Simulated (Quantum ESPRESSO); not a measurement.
**Fields calculation, with input and output: MnV (part 1 of 3)**

- system: MnV (4 atoms in the cell)
- method: Kohn-Sham DFT of a periodic cell, revPBE with D3(BJ), SPMS 1.0 PBE, spin-polarised (Quantum ESPRESSO 7.5)

The structure derives from a Materials Project entry.

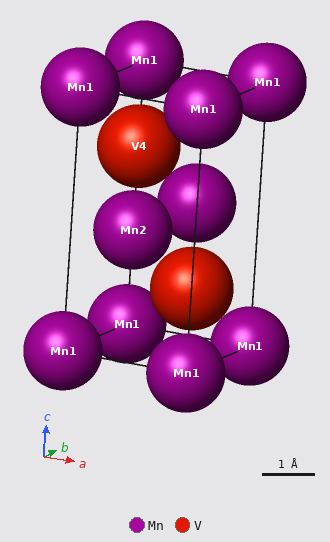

The input geometry (spheres-only view of the cell of the calculation, seen slightly off an axis; atoms are numbered from 1 in the order of the input). An atom can appear more than once, as a periodic image.

## Input file
```
&CONTROL
  calculation = 'scf'
  prefix = 'pwscf'
  outdir = './tmp'
  pseudo_dir = './pseudo'
  tprnfor = .true.
  tstress = .true.
  disk_io = 'low'
/
&SYSTEM
  ibrav = 0
  nat = 4
  ntyp = 4
  ecutwfc = 70
  nbnd = 41
  input_dft = 'revpbe'
  occupations = 'tetrahedra_opt'
  nspin = 2
  starting_magnetization(1) = 0.2667
  starting_magnetization(2) = -0.2667
  starting_magnetization(3) = 0.1538
  starting_magnetization(4) = -0.1538
  vdw_corr = 'grimme-d3'
  dftd3_version = 4
/
&ELECTRONS
  conv_thr = 8d-10
  electron_maxstep = 120
  mixing_beta = 0.3
/
ATOMIC_SPECIES
Mn1   54.9380 25_Mn_15_1.8_2.3_pbe_n_v1.0.upf
Mn2   54.9380 25_Mn_15_1.8_2.3_pbe_n_v1.0.upf
V1    50.9415 23_V_13_1.6_1.9_pbe_n_v1.0.upf
V2    50.9415 23_V_13_1.6_1.9_pbe_n_v1.0.upf
CELL_PARAMETERS bohr
  -2.5846419154    3.7863510157    0.3932027036
   0.3984280420    1.0242266274    7.3170695189
   8.5819221925    4.3582444264    0.9710477878
ATOMIC_POSITIONS bohr
Mn1   -2.5711143648    3.7872805389    0.3997796735
Mn2    3.4184144040    5.0940445490    7.9983775277
V1     0.3958615547    4.4479323433    4.2047176963
V2     5.9649729643    4.7224400403    4.4708425849
K_POINTS automatic
4 3 2 0 0 0
```

## File pp_density.in
```
&INPUTPP
  prefix = 'pwscf'
  outdir = './tmp'
  filplot = 'density.dat'
  plot_num = 0
/
&PLOT
  nfile = 1
  filepp(1) = 'density.dat'
  iflag = 3
  output_format = 6
  fileout = 'density.cube'
/
```

## File pp_potential.in
```
&INPUTPP
  prefix = 'pwscf'
  outdir = './tmp'
  filplot = 'potential.dat'
  plot_num = 11
/
&PLOT
  nfile = 1
  filepp(1) = 'potential.dat'
  iflag = 3
  output_format = 6
  fileout = 'potential.cube'
/
```

## File pp_spin.in
```
&INPUTPP
  prefix = 'pwscf'
  outdir = './tmp'
  filplot = 'spin.dat'
  plot_num = 6
/
&PLOT
  nfile = 1
  filepp(1) = 'spin.dat'
  iflag = 3
  output_format = 6
  fileout = 'spin.cube'
/
```

## File pp_elf.in
```
&INPUTPP
  prefix = 'pwscf'
  outdir = './tmp'
  filplot = 'elf.dat'
  plot_num = 8
/
&PLOT
  nfile = 1
  filepp(1) = 'elf.dat'
  iflag = 3
  output_format = 6
  fileout = 'elf.cube'
/
```

Machine: 1 thread of Intel Xeon (Sapphire Rapids), 16 GiB of memory available, shared host.

Run as:
```bash
OMP_NUM_THREADS=1 pw.x -in pw.in > pw.out
OMP_NUM_THREADS=1 pp.x -in pp_density.in > pp_density.out
OMP_NUM_THREADS=1 pp.x -in pp_potential.in > pp_potential.out
OMP_NUM_THREADS=1 pp.x -in pp_spin.in > pp_spin.out
OMP_NUM_THREADS=1 pp.x -in pp_elf.in > pp_elf.out
```

## The program's output
```
This program is part of the open-source Quantum ESPRESSO suite
     for quantum simulation of materials; please cite
         "P. Giannozzi et al., J. Phys.:Condens. Matter 21 395502 (2009);
         "P. Giannozzi et al., J. Phys.:Condens. Matter 29 465901 (2017);
         "P. Giannozzi et al., J. Chem. Phys. 152 154105 (2020);
          URL
     in publications or presentations arising from this work. More details at

     Message from routine iosys:
     BEWARE:  force calculation with tetrahedra (not recommanded)
     Message from routine iosys:
     BEWARE: stress calculation with tetrahedra (not recommanded)

     IMPORTANT: XC functional enforced from input :
     Exchange-correlation= REVPBE
                           (   1   4   4   4   0   0   0)
     Any further DFT definition will be discarded
     Please, verify this is what you really want

     [opt_tetra]  Optimized tetrahedron method is used.

     G-vector sticks info
     --------------------
     sticks:   dense  smooth     PW     G-vecs:    dense   smooth      PW
     Sum         751     751    223                24813    24813    4247

     Using Slab Decomposition

     bravais-lattice index     =            0
     lattice parameter (alat)  =       4.6012  a.u.
     unit-cell volume          =     313.3763 (a.u.)^3
     number of atoms/cell      =            4
     number of atomic types    =            4
     number of electrons       =        56.00
     number of Kohn-Sham states=           41
     kinetic-energy cutoff     =      70.0000  Ry
     charge density cutoff     =     280.0000  Ry
     scf convergence threshold =      8.0E-10
     mixing beta               =       0.3000
     number of iterations used =            8  plain     mixing
     Exchange-correlation= REVPBE
                           (   1   4   4   4   0   0   0)

     celldm(1)=   4.601243  celldm(2)=   0.000000  celldm(3)=   0.000000
     celldm(4)=   0.000000  celldm(5)=   0.000000  celldm(6)=   0.000000

     crystal axes: (cart. coord. in units of alat)
               a(1) = (  -0.561727   0.822897   0.085456 )
               a(2) = (   0.086591   0.222598   1.590238 )
               a(3) = (   1.865131   0.947189   0.211040 )

     reciprocal axes: (cart. coord. in units 2 pi/alat)
               b(1) = ( -0.453625  0.916319 -0.103563 )
               b(2) = ( -0.028823 -0.086397  0.642500 )
               b(3) = (  0.400874  0.279982 -0.061019 )

     PseudoPot. # 1 for Mn read from file:
     25_Mn_15_1.8_2.3_pbe_n_v1.0.upf
     Pseudo is Norm-conserving + core correction, Zval = 15.0
     Generated using ONCVPSP code by D. R. Hamann
     Using radial grid of 1462 points,  6 beta functions with:
                l(1) =   0
                l(2) =   0
                l(3) =   1
                l(4) =   1
                l(5) =   2
                l(6) =   2

     PseudoPot. # 2 for Mn read from file:
     25_Mn_15_1.8_2.3_pbe_n_v1.0.upf
     Pseudo is Norm-conserving + core correction, Zval = 15.0
     Generated using ONCVPSP code by D. R. Hamann
     Using radial grid of 1462 points,  6 beta functions with:
                l(1) =   0
                l(2) =   0
                l(3) =   1
                l(4) =   1
                l(5) =   2
                l(6) =   2

     PseudoPot. # 3 for V  read from file:
     23_V_13_1.6_1.9_pbe_n_v1.0.upf
     Pseudo is Norm-conserving + core correction, Zval = 13.0
     Generated using ONCVPSP code by D. R. Hamann
     Using radial grid of 1534 points,  6 beta functions with:
                l(1) =   0
                l(2) =   0
                l(3) =   1
                l(4) =   1
                l(5) =   2
                l(6) =   2

     PseudoPot. # 4 for V  read from file:
     23_V_13_1.6_1.9_pbe_n_v1.0.upf
     Pseudo is Norm-conserving + core correction, Zval = 13.0
     Generated using ONCVPSP code by D. R. Hamann
     Using radial grid of 1534 points,  6 beta functions with:
                l(1) =   0
                l(2) =   0
                l(3) =   1
                l(4) =   1
                l(5) =   2
                l(6) =   2

     atomic species   valence    mass     pseudopotential
     Mn1              15.00    54.93800     Mn( 1.00)
     Mn2              15.00    54.93800     Mn( 1.00)
     V1               13.00    50.94150     V ( 1.00)
     V2               13.00    50.94150     V ( 1.00)

     Starting magnetic structure
     atomic species   magnetization
     Mn1             0.267
     Mn2            -0.267
     V1              0.154
     V2             -0.154

     No symmetry found

   Cartesian axes

     site n.     atom                  positions (alat units)
         1        Mn1    tau(   1) = (  -0.5587869   0.8230995   0.0868851  )
         2        Mn2    tau(   2) = (   0.7429328   1.1071019   1.7383080  )
         3        V1     tau(   3) = (   0.0860336   0.9666806   0.9138222  )
         4        V2     tau(   4) = (   1.2963830   1.0263401   0.9716598  )

     --------------------------------------------
     DFT-D3 Dispersion Correction (3-body terms):
     --------------------------------------------
       Reference C6 values for interpolation:

         atom   Coordination number   C6
         V1         0.000          2232.20
         V1         1.914           580.29
         V1         2.911           538.67
         V2         0.000          2232.20
         V2         1.914           580.29
         V2         2.911           538.67
         Mn1        0.000          1605.50
         Mn1        1.641           479.11
         Mn1        9.885           227.69
         Mn2        0.000          1605.50
         Mn2        1.641           479.11
         Mn2        9.885           227.69

       Values used:

         atom   Coordination number  R0_AB[au]  C6      C8
         Mn1       10.713            3.351    227.69  23017.67
         Mn2       10.747            3.351    227.69  23017.67
         V1        12.499            3.516    538.67  59684.75
         V2        12.492            3.516    538.67  59684.75

         Molecular C6 ( Ry / a.u.^6 ) =      5820.62

     number of k points=    14 (tetrahedron method)
                       cart. coord. in units 2pi/alat
        k(    1) = (   0.0000000   0.0000000   0.0000000), wk =   0.0416667
        k(    2) = (  -0.2004369  -0.1399908   0.0305097), wk =   0.0416667
        k(    3) = (  -0.0096077  -0.0287991   0.2141667), wk =   0.0833333
        k(    4) = (  -0.2100446  -0.1687898   0.2446764), wk =   0.0833333
        k(    5) = (  -0.1134063   0.2290797  -0.0258909), wk =   0.0833333
        k(    6) = (  -0.3138432   0.0890890   0.0046189), wk =   0.0833333
        k(    7) = (  -0.1230140   0.2002807   0.1882758), wk =   0.0833333
        k(    8) = (  -0.3234509   0.0602899   0.2187855), wk =   0.0833333
        k(    9) = (  -0.1037986   0.2578788  -0.2400575), wk =   0.0833333
        k(   10) = (  -0.3042355   0.1178881  -0.2095478), wk =   0.0833333
        k(   11) = (   0.2268127  -0.4581595   0.0517817), wk =   0.0416667
        k(   12) = (   0.0263757  -0.5981503   0.0822915), wk =   0.0416667
        k(   13) = (   0.2172049  -0.4869586   0.2659484), wk =   0.0833333
        k(   14) = (   0.0167680  -0.6269493   0.2964582), wk =   0.0833333

     Dense  grid:    24813 G-vectors     FFT dimensions: (  25,  40,  54)

     Generating pointlists ...
     new r_m :   0.3914 (alat units)  1.8011 (a.u.) for type    1
     new r_m :   0.3915 (alat units)  1.8012 (a.u.) for type    2
     new r_m :   0.3914 (alat units)  1.8011 (a.u.) for type    3
     new r_m :   0.3915 (alat units)  1.8012 (a.u.) for type    4

     Initial potential from superposition of free atoms

     starting charge      55.9969, renormalised to      56.0000
     Starting wfcs are   40 randomized atomic wfcs +    1 random wfcs

     Self-consistent Calculation

     iteration #  1     ecut=    70.00 Ry     beta= 0.30
     Davidson diagonalization with overlap
     ethr =  1.00E-02,  avg # of iterations =  3.0

     Threshold (ethr) on eigenvalues was too large:
     Diagonalizing with lowered threshold

     Davidson diagonalization with overlap
     ethr =  5.20E-04,  avg # of iterations =  1.0

     total energy              =    -715.79189946 Ry
     estimated scf accuracy    <       0.30260592 Ry

     total magnetization       =     0.02 Bohr mag/cell
     absolute magnetization    =     6.69 Bohr mag/cell

     iteration #  2     ecut=    70.00 Ry     beta= 0.30
     Davidson diagonalization with overlap
     ethr =  5.40E-04,  avg # of iterations =  1.0

     total energy              =    -715.79305911 Ry
     estimated scf accuracy    <       0.22697535 Ry

     total magnetization       =     0.01 Bohr mag/cell
     absolute magnetization    =     6.54 Bohr mag/cell

     iteration #  3     ecut=    70.00 Ry     beta= 0.30
     Davidson diagonalization with overlap
     ethr =  4.05E-04,  avg # of iterations =  1.0

     total energy              =    -715.83891604 Ry
     estimated scf accuracy    <       0.47481680 Ry

     total magnetization       =     0.02 Bohr mag/cell
     absolute magnetization    =     5.83 Bohr mag/cell

     iteration #  4     ecut=    70.00 Ry     beta= 0.30
     Davidson diagonalization with overlap
     ethr =  4.05E-04,  avg # of iterations =  1.0

     total energy              =    -715.87710202 Ry
     estimated scf accuracy    <       0.03465148 Ry

     total magnetization       =    -0.00 Bohr mag/cell
     absolute magnetization    =     5.32 Bohr mag/cell

     iteration #  5     ecut=    70.00 Ry     beta= 0.30
     Davidson diagonalization with overlap
     ethr =  6.19E-05,  avg # of iterations =  1.8

     total energy              =    -715.88546006 Ry
     estimated scf accuracy    <       0.16346211 Ry

     total magnetization       =     0.05 Bohr mag/cell
     absolute magnetization    =     4.89 Bohr mag/cell

     iteration #  6     ecut=    70.00 Ry     beta= 0.30
     Davidson diagonalization with overlap
     ethr =  6.19E-05,  avg # of iterations =  1.7

     total energy              =    -715.90128657 Ry
     estimated scf accuracy    <       0.00690706 Ry

     total magnetization       =     0.01 Bohr mag/cell
     absolute magnetization    =     4.03 Bohr mag/cell

     iteration #  7     ecut=    70.00 Ry     beta= 0.30
     Davidson diagonalization with overlap
     ethr =  1.23E-05,  avg # of iterations =  1.9

     total energy              =    -715.90439347 Ry
     estimated scf accuracy    <       0.01424524 Ry

     total magnetization       =     0.01 Bohr mag/cell
     absolute magnetization    =     3.80 Bohr mag/cell

     iteration #  8     ecut=    70.00 Ry     beta= 0.30
     Davidson diagonalization with overlap
     ethr =  1.23E-05,  avg # of iterations =  1.5

     total energy              =    -715.90794039 Ry
     estimated scf accuracy    <       0.00299156 Ry

     total magnetization       =     0.01 Bohr mag/cell
     absolute magnetization    =     3.40 Bohr mag/cell

     iteration #  9     ecut=    70.00 Ry     beta= 0.30
     Davidson diagonalization with overlap
     ethr =  5.34E-06,  avg # of iterations =  2.9

     total energy              =    -715.91074555 Ry
     estimated scf accuracy    <       0.00062466 Ry

     total magnetization       =     0.01 Bohr mag/cell
     absolute magnetization    =     2.87 Bohr mag/cell

     iteration # 10     ecut=    70.00 Ry     beta= 0.30
     Davidson diagonalization with overlap
     ethr =  1.12E-06,  avg # of iterations =  3.2

     total energy              =    -715.91200262 Ry
     estimated scf accuracy    <       0.00043181 Ry

     total magnetization       =     0.01 Bohr mag/cell
     absolute magnetization    =     2.50 Bohr mag/cell

     iteration # 11     ecut=    70.00 Ry     beta= 0.30
     Davidson diagonalization with overlap
     ethr =  7.71E-07,  avg # of iterations =  2.0

     total energy              =    -715.91237826 Ry
     estimated scf accuracy    <       0.00017518 Ry

     total magnetization       =     0.01 Bohr mag/cell
     absolute magnetization    =     2.32 Bohr mag/cell

     iteration # 12     ecut=    70.00 Ry     beta= 0.30
     Davidson diagonalization with overlap
     ethr =  3.13E-07,  avg # of iterations =  2.3

     total energy              =    -715.91269628 Ry
     estimated scf accuracy    <       0.00006341 Ry

     total magnetization       =     0.01 Bohr mag/cell
     absolute magnetization    =     2.20 Bohr mag/cell

     iteration # 13     ecut=    70.00 Ry     beta= 0.30
     Davidson diagonalization with overlap
     ethr =  1.13E-07,  avg # of iterations =  2.3

     total energy              =    -715.91284482 Ry
     estimated scf accuracy    <       0.00004853 Ry

     total magnetization       =     0.01 Bohr mag/cell
     absolute magnetization    =     2.11 Bohr mag/cell

     iteration # 14     ecut=    70.00 Ry     beta= 0.30
     Davidson diagonalization with overlap
     ethr =  8.67E-08,  avg # of iterations =  2.0

     total energy              =    -715.91286399 Ry
     estimated scf accuracy    <       0.00003829 Ry

     total magnetization       =     0.00 Bohr mag/cell
     absolute magnetization    =     2.07 Bohr mag/cell

     iteration # 15     ecut=    70.00 Ry     beta= 0.30
     Davidson diagonalization with overlap
     ethr =  6.84E-08,  avg # of iterations =  2.1
```

Cost: the Quantum ESPRESSO run behind this (4 atoms in its input) took 1.7 min of wall time on one thread of Intel Xeon Platinum 8488C (Sapphire Rapids). The machine was shared, so the time is rough.
